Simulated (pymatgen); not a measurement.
# NaNiAsO₄ seen with X-rays and with neutrons

NaNiAsO₄ (space group R3̄, No. 148), with a = 5.026 Å and c = 26.693 Å (computed by DFT). The two patterns below are simulations from the same structure, for Cu Kα₁ radiation (1.5406 Å) and neutrons of 2.41 Å (without magnetic scattering). The axis Q = 4π sin θ/λ doesn’t depend on the wavelength, so lines of the same planes stand at the same place.

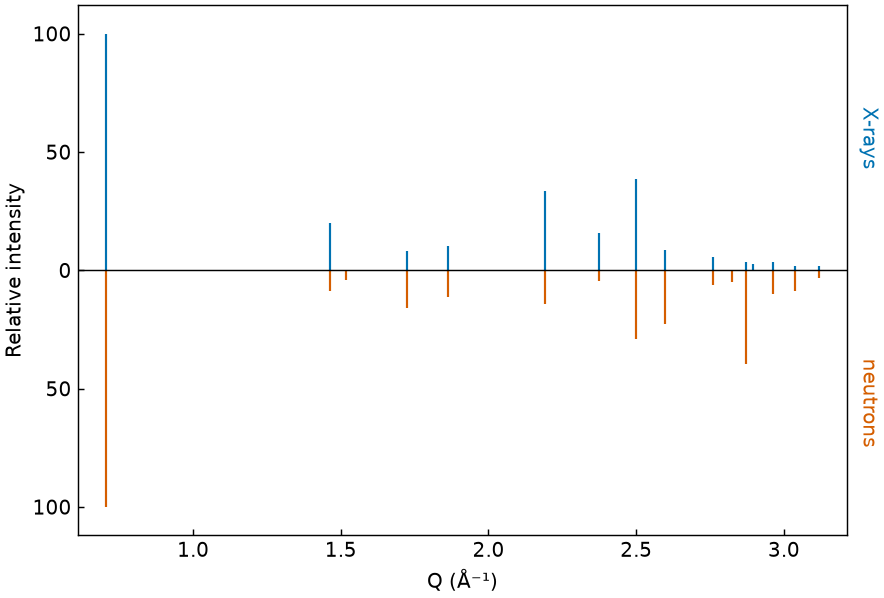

(003), at d = 8.898 Å, is the strongest line with both in the range shown. (21̄6) goes from 3 % with X-rays to 40 % with neutrons. X-rays scatter from electrons, so As with 33 of them outweighs O with 8, and the atoms' scattering falls off towards high Q. Neutrons scatter from nuclei, without such a fall-off, and with scattering lengths that have nothing to do with the number of electrons: 6.6 fm for As, 10.3 fm for Ni, 3.6 fm for Na and 5.8 fm for O. Both patterns are scaled to their strongest line in the range shown; lines under about 2 % are missing. The run says nothing on whether this crystal structure is the stable one.

Run times and hardware (pymatgen, NaNiAsO4), all on 1 thread of Arm Neoverse V1, shared host:

| run | wall time |
| --- | --- |
| X-ray powder pattern | 1.5 s |
| neutron powder pattern | 1.5 s |
